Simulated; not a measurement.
# C₂H₆AlFOSi: a spread of methods and bases

Aim: run C₂H₆AlFOSi under a spread of inputs, and see what each costs and gives.

Computed with an electronic-structure code, Gaussian basis. Level: the settings change from run to run.

**1. The geometry**

The structure was relaxed beforehand with PBE0-D4 in a triple-zeta def2 set.

SMILES `CO[SiH]1[CH2][Al]1[F]`, 12 atoms, charge 0, spin multiplicity 1.

Atoms are counted from 1 here; the program's logs count them from 0.

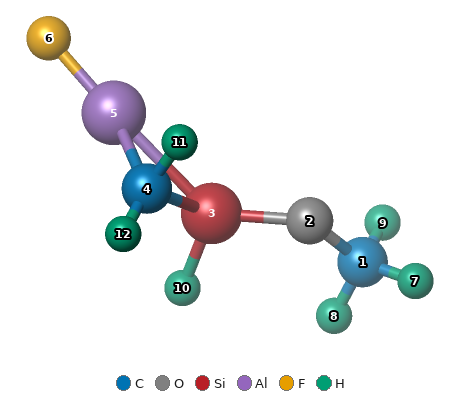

The geometry (carbon blue, oxygen grey, silicon red, aluminium purple, fluorine amber, hydrogen teal); atoms are numbered from 1 in the order of the file.

**2. wB97X/6-31++G****

Contents of in.yaml:

```yaml
crystal:
  periodic: [false, false, false]
  atoms:
    - {symbol: C, position_ang: [0.371020, -1.845190, 1.559594]}
    - {symbol: O, position_ang: [-0.324620, -0.794748, 0.928229]}
    - {symbol: Si, position_ang: [0.270603, 0.133963, -0.284103]}
    - {symbol: C, position_ang: [-0.945182, 1.061487, -1.392324]}
    - {symbol: Al, position_ang: [0.363211, 2.393164, -0.820500]}
    - {symbol: F, position_ang: [0.628727, 4.002650, -1.050469]}
    - {symbol: H, position_ang: [-0.360059, -2.551406, 1.957222]}
    - {symbol: H, position_ang: [1.026367, -2.376133, 0.859645]}
    - {symbol: H, position_ang: [0.977323, -1.466103, 2.388012]}
    - {symbol: H, position_ang: [1.222565, -0.691571, -1.088144]}
    - {symbol: H, position_ang: [-1.753237, 1.452203, -0.741019]}
    - {symbol: H, position_ang: [-1.399718, 0.626584, -2.282143]}
basis:
  gaussian: {orbitals: "6-31++G**"}
hamiltonian: {xc: {name: wB97X}}
```

Command:

```sh
dft run in.yaml --threads 4 --pin off --events-out ev --progress --plain --max-ram 10444MiB
```

The log of the run:

```text
Functional definition: wB97X
  name "wB97X"
  cite "Chai & Head-Gordon, J. Chem. Phys. 128, 084106 (2008) doi:10.1063/1.2834918"
  cite "Becke, J. Chem. Phys. 107, 8554 (1997) doi:10.1063/1.475007"
  parameter omega = 0.3/bohr
  parameter cx = 0.157706
  parameter cx1 = 0.726479
  parameter cx2 = 1.04760
  parameter cx3 = -5.70635
  parameter cx4 = 13.2794
  parameter css1 = -4.33879
  parameter css2 = 18.2308
  parameter css3 = -31.7430
  parameter css4 = 17.2901
  parameter cos1 = 2.37031
  parameter cos2 = -11.3995
  parameter cos3 = 6.58405
  parameter cos4 = -3.78132
  # The coefficients of nought are those of the uniform gas.
  exchange = spin_sum(e_x_unif_sr(omega)*poly(b97_u_x, 1 - cx, cx1, cx2, cx3, cx4)) + cx*exact_x_sr(omega)
      + exact_x_lr(omega)
  correlation = spin_sum(e_c_pw_same_spin*poly(b97_u_same, 1, css1, css2, css3, css4))
      + integral(e_c_pw_opposite_spin*poly(b97_u_opposite, 1, cos1, cos2, cos3, cos4))
1522 factors; their error is unknown
400 factors; integrals over basis functions are off by at most 1.1e-5 eV
mean field evaluation 1: about -21399.4485 eV, gradient 6.9e1 eV
mean field evaluation 2: about -21399.7221 eV, gradient 7.3e1 eV
mean field evaluation 4: about -21409.2749 eV, gradient 3.3e0 eV
mean field evaluation 8: about -21409.3074 eV, gradient 1.2e-1 eV
mean field evaluation 16: about -21409.3264 eV, gradient 3.1e-4 eV
mean field -21409.32642802 eV, -786.7782344671 hartree, gradient 4.8e-5 eV, S^2 0.000000; 0 other end points of the search recorded, 0 dependent functions left out
reference -21409.32634261 eV, -786.7782313283 hartree; 31, 31 occupied and 127, 127 virtual orbitals, 1522 factors
Total energy: -21409.32634261 eV, -786.7782313283 hartree
```

It took 7 s on 4 threads of Arm Neoverse V1, shared host.

**3. r2SCANh/6-31++G****

This run has charge +1, multiplicity 2, atoms shaken by 0.15 Å, D3(BJ) with three-body dispersion, high accuracy.

Contents of in.yaml:

```yaml
crystal:
  periodic: [false, false, false]
  atoms:
    - {symbol: C, position_ang: [0.730256, -1.954599, 1.818977]}
    - {symbol: O, position_ang: [-0.514048, -0.741231, 1.023739]}
    - {symbol: Si, position_ang: [0.286807, 0.418481, -0.102411]}
    - {symbol: C, position_ang: [-0.895322, 1.071808, -1.114492]}
    - {symbol: Al, position_ang: [0.440661, 2.574993, -0.700053]}
    - {symbol: F, position_ang: [0.730476, 4.001988, -0.874222]}
    - {symbol: H, position_ang: [-0.552872, -2.530381, 2.053892]}
    - {symbol: H, position_ang: [0.924553, -2.575137, 0.884980]}
    - {symbol: H, position_ang: [1.092685, -1.733226, 2.503519]}
    - {symbol: H, position_ang: [1.222410, -0.409453, -1.040033]}
    - {symbol: H, position_ang: [-2.028141, 1.753247, -0.794119]}
    - {symbol: H, position_ang: [-1.370048, 0.859004, -2.128641]}
basis:
  gaussian: {orbitals: "6-31++G**"}
total_charge: 1
magnetization: {spin_polarized: true, initial_magnetization: 1}
hamiltonian: {xc: {name: r2SCANh}, dispersion: d3bjatm}
accuracy: high
output: {forces: true}
```

The command is unchanged.

The log of the run, shortened:

```text
Functional definition: r2SCANh
  name "r2SCANh"
  cite "Bursch, Neugebauer, Ehlert & Grimme, J. Chem. Phys. 156, 134105 (2022) doi:10.1063/5.0086040"
  cite "Furness, Kaplan, Ning, Perdew & Sun, J. Phys. Chem. Lett. 11, 8208 (2020) doi:10.1021/acs.jpclett.0c02405"
  cite "Furness, Kaplan, Ning, Perdew & Sun, J. Phys. Chem. Lett. 11, 9248 (2020) doi:10.1021/acs.jpclett.0c03077"
  parent r2scan
[...]
3281 factors; integrals over basis functions are off by at most 1.0e-8 eV
[...]
mean field -21389.49571055 eV, -786.0494690418 hartree, gradient 5.5e-8 eV, S^2 0.764354; 0 other end points of the search recorded, 0 dependent functions left out
[...]
reference -21389.49572526 eV, -786.0494695823 hartree; 31, 30 occupied and 127, 128 virtual orbitals, 3281 factors
Total energy: -21389.57611228 eV, -786.0524237507 hartree
[...]
Atom 2 at     0.286807     0.418481    -0.102411 Å, force     0.493568    -7.733494     3.379377 eV/Å
Atom 3 at    -0.895322     1.071808    -1.114492 Å, force    -7.081858     4.565640    -3.044072 eV/Å
Atom 4 at     0.440661     2.574993    -0.700053 Å, force    -2.054304    -6.616246     0.260216 eV/Å
Atom 5 at     0.730476     4.001988    -0.874222 Å, force     1.813796     8.598967    -0.982391 eV/Å
Atom 6 at    -0.552872    -2.530381     2.053892 Å, force     4.506637     1.471221     0.045779 eV/Å
Atom 7 at     0.924553    -2.575137     0.884980 Å, force     0.893458     1.469679     1.677746 eV/Å
Atom 8 at     1.092685    -1.733226     2.503519 Å, force    11.399278     7.430632    20.240069 eV/Å
Atom 9 at     1.222410    -0.409453    -1.040033 Å, force    -0.192623     0.817002     0.872009 eV/Å
Atom 10 at    -2.028141     1.753247    -0.794119 Å, force     3.515674    -1.804929     0.121344 eV/Å
Atom 11 at    -1.370048     0.859004    -2.128641 Å, force     1.577002    -0.219167     0.746280 eV/Å
Dipole moment:     0.215606    -0.143211    -0.143731 e Å
```

Run time: 43 s. Hardware: 4 threads of Arm Neoverse V1, shared host; peak memory 1.4 GiB.

Largest force 31.636 eV/Å, ⟨S²⟩ 0.764.

**4. r2SCAN0/def2-mTZVP**

Set apart from the defaults: atoms shaken by 0.08 Å.

Contents of in.yaml:

```yaml
crystal:
  periodic: [false, false, false]
  atoms:
    - {symbol: C, position_ang: [0.332437, -1.854940, 1.572975]}
    - {symbol: O, position_ang: [-0.378728, -0.914003, 0.887473]}
    - {symbol: Si, position_ang: [0.272960, 0.142657, -0.429663]}
    - {symbol: C, position_ang: [-0.891395, 1.076174, -1.333878]}
    - {symbol: Al, position_ang: [0.315793, 2.399045, -0.814919]}
    - {symbol: F, position_ang: [0.487159, 3.881403, -1.142042]}
    - {symbol: H, position_ang: [-0.477342, -2.589415, 1.770131]}
    - {symbol: H, position_ang: [0.901622, -2.311411, 0.853113]}
    - {symbol: H, position_ang: [1.023423, -1.397092, 2.450261]}
    - {symbol: H, position_ang: [1.162883, -0.655861, -1.019777]}
    - {symbol: H, position_ang: [-1.849477, 1.398717, -0.602151]}
    - {symbol: H, position_ang: [-1.346761, 0.542126, -2.259591]}
basis:
  gaussian: {orbitals: def2-mTZVP}
hamiltonian: {xc: {name: r2SCAN0}}
```

The command is unchanged.

The log of the run, shortened:

```text
Functional definition: r2SCAN0
  name "r2SCAN0"
  cite "Bursch, Neugebauer, Ehlert & Grimme, J. Chem. Phys. 156, 134105 (2022) doi:10.1063/5.0086040"
  cite "Furness, Kaplan, Ning, Perdew & Sun, J. Phys. Chem. Lett. 11, 8208 (2020) doi:10.1021/acs.jpclett.0c02405"
  cite "Furness, Kaplan, Ning, Perdew & Sun, J. Phys. Chem. Lett. 11, 9248 (2020) doi:10.1021/acs.jpclett.0c03077"
  parent r2scan
[...]
1401 factors; their error is unknown
[...]
mean field -21406.22970026 eV, -786.6644318210 hartree, gradient 2.1e-5 eV, S^2 0.000000; 0 other end points of the search recorded, 0 dependent functions left out
reference -21406.22971269 eV, -786.6644322778 hartree; 31, 31 occupied and 112, 112 virtual orbitals, 1401 factors
Total energy: -21406.22971269 eV, -786.6644322778 hartree
```

Run time: 4.1 s. Hardware: 4 threads of Arm Neoverse V1, shared host.

**5. PBE0-DH/ANO-RCC-VTZP**

This run has atoms shaken by 0.08 Å, relativity set to scalar, high accuracy.

Contents of in.yaml:

```yaml
crystal:
  periodic: [false, false, false]
  atoms:
    - {symbol: C, position_ang: [0.424259, -1.947636, 1.526842]}
    - {symbol: O, position_ang: [-0.273320, -0.869442, 1.020915]}
    - {symbol: Si, position_ang: [0.162180, 0.139877, -0.184831]}
    - {symbol: C, position_ang: [-1.134843, 1.047100, -1.363225]}
    - {symbol: Al, position_ang: [0.305103, 2.392163, -0.815740]}
    - {symbol: F, position_ang: [0.605098, 3.945398, -1.101355]}
    - {symbol: H, position_ang: [-0.440899, -2.587263, 1.891310]}
    - {symbol: H, position_ang: [0.961040, -2.354291, 0.832088]}
    - {symbol: H, position_ang: [1.038543, -1.476764, 2.448813]}
    - {symbol: H, position_ang: [1.283103, -0.626197, -1.110147]}
    - {symbol: H, position_ang: [-1.646645, 1.471988, -0.831374]}
    - {symbol: H, position_ang: [-1.379745, 0.685279, -2.296381]}
basis:
  gaussian: {orbitals: ANO-RCC-VTZP}
hamiltonian: {xc: {name: PBE0-DH}, pseudopotentials: {relativity: scalar}}
accuracy: high
output: {forces: true}
```

The command is unchanged.

The log of the run, shortened:

```text
Functional definition: PBE0-DH
  name "PBE0-DH"
  cite "Brémond & Adamo, J. Chem. Phys. 135, 024106 (2011) doi:10.1063/1.3604569"
  cite "Perdew, Burke & Ernzerhof, Phys. Rev. Lett. 77, 3865 (1996) doi:10.1103/PhysRevLett.77.3865"
[...]
5150 factors; integrals over basis functions are off by at most 3.4e-9 eV
[...]
mean field -21426.61383960 eV, -787.4135351248 hartree, gradient 5.9e-8 eV, S^2 0.000000; 0 other end points of the search recorded, 0 dependent functions left out
14 core orbitals not correlated: weight in the atoms' cores, before any rotation towards them, 1.000 or more for the frozen orbitals, at most 0.000 for the correlated occupied ones
reference -21426.61384403 eV, -787.4135352876 hartree; 17, 17 occupied and 241, 241 virtual orbitals, 5150 factors
second order -34.20265189 eV of doubles, -0.00000000 eV of singles
[...]
Atom 2 at     0.162180     0.139877    -0.184831 Å, force     0.829604    -0.117855    -1.850216 eV/Å
Atom 3 at    -1.134843     1.047100    -1.363225 Å, force    13.347485    -7.347884    -7.409802 eV/Å
Atom 4 at     0.305103     2.392163    -0.815740 Å, force    -0.590662    -1.904338     0.182000 eV/Å
Atom 5 at     0.605098     3.945398    -1.101355 Å, force     0.267103     1.222641    -0.238867 eV/Å
Atom 6 at    -0.440899    -2.587263     1.891310 Å, force     1.809987     0.102367    -0.095564 eV/Å
Atom 7 at     0.961040    -2.354291     0.832088 Å, force     3.500174    -2.776616    -3.741936 eV/Å
Atom 8 at     1.038543    -1.476764     2.448813 Å, force    -1.047196    -1.880999    -2.008440 eV/Å
Atom 9 at     1.283103    -0.626197    -1.110147 Å, force    -1.350414     0.810467     1.041004 eV/Å
Atom 10 at    -1.646645     1.471988    -0.831374 Å, force   -11.252423     8.022929     9.893462 eV/Å
Atom 11 at    -1.379745     0.685279    -2.296381 Å, force    -1.130775    -0.743998    -1.526730 eV/Å
Dipole moment:     0.046277    -0.256611     0.047927 e Å
```

Wall time 6.9 min (4 threads of Arm Neoverse V1, shared host); peak memory 3.1 GiB.

Largest force 16.996 eV/Å, dipole 1.27 D.

(Continued in part 2 of 2.)
